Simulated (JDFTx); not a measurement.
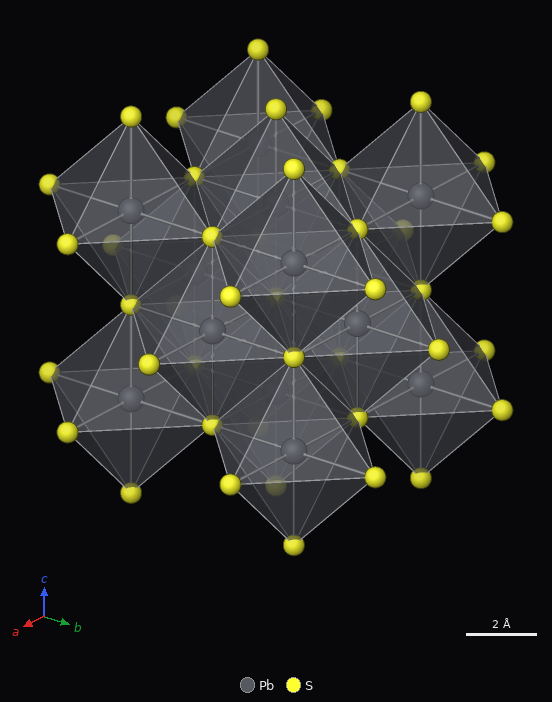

Fig. 1: The input geometry (polyhedral view of the cell 4 times as large as that of the calculation, set on its symmetry axes, seen at an oblique angle; polyhedra are completed across the faces of the cell). An atom can appear more than once, as a periodic image.

# Run report: PbS, band-structure run

- system: PbS (2 atoms in the cell)
- method: Kohn-Sham DFT of a periodic cell, LDA, PseudoDojo-SR-LDA-0.4.1-standard, no spin polarisation (JDFTx 1.7.0 (patched build))

The structure derives from an entry of the Crystallography Open Database.

Input file
```
lattice \
    0.0000000000     5.6044552541     5.6044552541 \
    5.6044552541     0.0000000000     5.6044552541 \
    5.6044552541     5.6044552541     0.0000000000
coords-type Cartesian
ion Pb     0.0000000000     0.0000000000     0.0000000000 1
ion S      5.6044552541     5.6044552541     5.6044552541 1

ion-species pseudo/Pb.upf
ion-species pseudo/S.upf
elec-cutoff 28 224
elec-ex-corr lda-PW
elec-smearing Fermi 0.0018374661
elec-n-bands 16
electronic-minimize nIterations 30 energyDiffThreshold 1e-06
davidson-band-ratio 1.3
forces-output-coords Cartesian
include path.kpoints
symmetries none
fix-electron-density run.$VAR

dump-name bands.$VAR
dump End Ecomponents EigStats BandEigs Kpoints Forces
```

File path.kpoints
```
kpoint +0.0000000000 +0.0000000000 +0.0000000000 0.020000000000
kpoint +0.0714285714 +0.0000000000 +0.0714285714 0.020000000000
kpoint +0.1428571429 +0.0000000000 +0.1428571429 0.020000000000
kpoint +0.2142857143 +0.0000000000 +0.2142857143 0.020000000000
kpoint +0.2857142857 +0.0000000000 +0.2857142857 0.020000000000
kpoint +0.3571428571 +0.0000000000 +0.3571428571 0.020000000000
kpoint +0.4285714286 +0.0000000000 +0.4285714286 0.020000000000
kpoint +0.5000000000 +0.0000000000 +0.5000000000 0.020000000000
kpoint +0.5000000000 +0.0833333333 +0.5833333333 0.020000000000
kpoint +0.5000000000 +0.1666666667 +0.6666666667 0.020000000000
kpoint +0.5000000000 +0.2500000000 +0.7500000000 0.020000000000
kpoint +0.4375000000 +0.3125000000 +0.7500000000 0.020000000000
kpoint +0.3750000000 +0.3750000000 +0.7500000000 0.020000000000
kpoint +0.3281250000 +0.3281250000 +0.6562500000 0.020000000000
kpoint +0.2812500000 +0.2812500000 +0.5625000000 0.020000000000
kpoint +0.2343750000 +0.2343750000 +0.4687500000 0.020000000000
kpoint +0.1875000000 +0.1875000000 +0.3750000000 0.020000000000
kpoint +0.1406250000 +0.1406250000 +0.2812500000 0.020000000000
kpoint +0.0937500000 +0.0937500000 +0.1875000000 0.020000000000
kpoint +0.0468750000 +0.0468750000 +0.0937500000 0.020000000000
kpoint +0.0000000000 +0.0000000000 +0.0000000000 0.020000000000
kpoint +0.0833333333 +0.0833333333 +0.0833333333 0.020000000000
kpoint +0.1666666667 +0.1666666667 +0.1666666667 0.020000000000
kpoint +0.2500000000 +0.2500000000 +0.2500000000 0.020000000000
kpoint +0.3333333333 +0.3333333333 +0.3333333333 0.020000000000
kpoint +0.4166666667 +0.4166666667 +0.4166666667 0.020000000000
kpoint +0.5000000000 +0.5000000000 +0.5000000000 0.020000000000
kpoint +0.5250000000 +0.4500000000 +0.5250000000 0.020000000000
kpoint +0.5500000000 +0.4000000000 +0.5500000000 0.020000000000
kpoint +0.5750000000 +0.3500000000 +0.5750000000 0.020000000000
kpoint +0.6000000000 +0.3000000000 +0.6000000000 0.020000000000
kpoint +0.6250000000 +0.2500000000 +0.6250000000 0.020000000000
kpoint +0.5625000000 +0.2500000000 +0.6875000000 0.020000000000
kpoint +0.5000000000 +0.2500000000 +0.7500000000 0.020000000000
kpoint +0.5000000000 +0.2916666667 +0.7083333333 0.020000000000
kpoint +0.5000000000 +0.3333333333 +0.6666666667 0.020000000000
kpoint +0.5000000000 +0.3750000000 +0.6250000000 0.020000000000
kpoint +0.5000000000 +0.4166666667 +0.5833333333 0.020000000000
kpoint +0.5000000000 +0.4583333333 +0.5416666667 0.020000000000
kpoint +0.5000000000 +0.5000000000 +0.5000000000 0.020000000000
kpoint +0.4791666667 +0.4791666667 +0.5416666667 0.020000000000
kpoint +0.4583333333 +0.4583333333 +0.5833333333 0.020000000000
kpoint +0.4375000000 +0.4375000000 +0.6250000000 0.020000000000
kpoint +0.4166666667 +0.4166666667 +0.6666666667 0.020000000000
kpoint +0.3958333333 +0.3958333333 +0.7083333333 0.020000000000
kpoint +0.3750000000 +0.3750000000 +0.7500000000 0.020000000000
kpoint +0.6250000000 +0.2500000000 +0.6250000000 0.020000000000
kpoint +0.5833333333 +0.1666666667 +0.5833333333 0.020000000000
kpoint +0.5416666667 +0.0833333333 +0.5416666667 0.020000000000
kpoint +0.5000000000 +0.0000000000 +0.5000000000 0.020000000000
```

Machine: 1 thread of AMD EPYC 7571, 176 GiB of memory available, shared host.

Command:
```bash
jdftx -c 1 -i bands.in -o bands.out
```

Log
```
*************** JDFTx 1.7.0 (patched build) ***************

Input parsed successfully to the following command list (including defaults):
[... the input with its defaults ...]

---------- Initializing the Grid ----------
R =
[            0      5.60446      5.60446  ]
[      5.60446            0      5.60446  ]
[      5.60446      5.60446            0  ]
unit cell volume = 352.071
G =
[  -0.560553   0.560553   0.560553  ]
[   0.560553  -0.560553   0.560553  ]
[   0.560553   0.560553  -0.560553  ]
Minimum fftbox size, Smin = [  56  56  56  ]
Chosen fftbox size, S = [  56  56  56  ]

---------- Initializing tighter grid for wavefunction operations ----------
R =
[            0      5.60446      5.60446  ]
[      5.60446            0      5.60446  ]
[      5.60446      5.60446            0  ]
unit cell volume = 352.071
G =
[  -0.560553   0.560553   0.560553  ]
[   0.560553  -0.560553   0.560553  ]
[   0.560553   0.560553  -0.560553  ]
Minimum fftbox size, Smin = [  40  40  40  ]
Chosen fftbox size, S = [  40  40  40  ]

---------- Exchange Correlation functional ----------
Initalized Slater LDA exchange.
Initalized Perdew-Wang LDA correlation.

---------- Setting up pseudopotentials ----------
Width of ionic core gaussian charges (only for fluid interactions / plotting) set to 0

Reading pseudopotential file 'pseudo/Pb.upf':
  'Pb' pseudopotential, 'SLA  PW   NOGX NOGC' functional
  Generated using ONCVPSP code by D. R. Hamann
  14 valence electrons, 3 orbitals, 6 projectors, 1001 radial grid points, with lMax = 2
    5D    l: 2   occupation: 10.0   eigenvalue: -0.782505
    6S    l: 0   occupation:  2.0   eigenvalue: -0.452800
    6P    l: 1   occupation:  2.0   eigenvalue: -0.136146
  Core radius for overlap checks: 2.30 bohrs.

Reading pseudopotential file 'pseudo/S.upf':
  'S' pseudopotential, 'SLA  PW   NOGX NOGC' functional
  Generated using ONCVPSP code by D. R. Hamann
  6 valence electrons, 2 orbitals, 6 projectors, 1001 radial grid points, with lMax = 2
    3S    l: 0   occupation:  2.0   eigenvalue: -0.635064
    3P    l: 1   occupation:  4.0   eigenvalue: -0.261175
  Core radius for overlap checks: 1.67 bohrs.

Initialized 2 species with 2 total atoms.

Folded 50 k-points by 1x1x1 to 50 k-points.

---------- Setting up k-points, bands, fillings ----------
No reducable k-points.
Computing the number of bands and number of electrons
Calculating initial fillings.
nElectrons:  20.000000   nBands: 16   nStates: 50

----- Setting up reduced wavefunction bases (one per k-point) -----
average nbasis = 2493.800 , ideal nbasis = 2491.502

---------- Setting up ewald sum ----------
Optimum gaussian width for ewald sums = 2.545447 bohr.
Real space sum over 1331 unit cells with max indices [  5  5  5  ]
Reciprocal space sum over 2197 terms with max indices [  6  6  6  ]

---------- Allocating electronic variables ----------
Reading n from file 'run.n' ... done
Initializing wave functions:  linear combination of atomic orbitals
Note: number of bands (16) exceeds available atomic orbitals (13)

----------- Band structure minimization -------------
Minimization will be done independently for each quantum number.

---- Minimization of quantum number:     0  [ +0.0000000 +0.0000000 +0.0000000 ]  0.040000000 ----
BandDavidson: Iter:   0  Eband: +0.123324848147014
BandDavidson: Iter:   1  Eband: +0.094864064046203  dEband: -2.846078e-02
BandDavidson: Iter:   2  Eband: +0.088923602015021  dEband: -5.940462e-03
BandDavidson: Iter:   3  Eband: +0.088009548617322  dEband: -9.140534e-04
[... 840 lines of inner loops ...]
BandDavidson: Iter:  13  Eband: +0.092473495175137  dEband: -1.647781e-06
BandDavidson: Iter:  14  Eband: +0.092472567561063  dEband: -9.276141e-07
BandDavidson: Converged (dEband<1.000000e-06)
	FillingsUpdate:  mu: +0.312009247  nElectrons: 20.000000
WARNING: these k-points are no uniform mesh, so that mu and the fillings of partly filled bands are only those of these points: take mu from the calculation that made the density or potential.

Dumping 'bands.eigStats' ...
	eMin: -0.311125 at state 49 ( [ +0.500000 +0.000000 +0.500000 ] spin 0 )
	HOMO: +0.307580 at state 26 ( [ +0.500000 +0.500000 +0.500000 ] spin 0 )
	mu  : +0.312009
	LUMO: +0.316442 at state 26 ( [ +0.500000 +0.500000 +0.500000 ] spin 0 )
	eMax: +0.753378 at state 49 ( [ +0.500000 +0.000000 +0.500000 ] spin 0 )
	HOMO-LUMO gap: +0.008862
	Optical gap  : +0.008862 at state 26 ( [ +0.500000 +0.500000 +0.500000 ] spin 0 )
Done!
```

Key numbers

- outcome: converged
- space group (tolerance 0.01 Å): Fm-3m (225)
- electrons treated: 20
- Fermi energy: 8.490 eV
- gap on the band path: 0.24 eV
- wall time: 56 s
- peak memory: 0.09 GiB

Remarks

Spin–orbit coupling is left out, which matters for Pb.
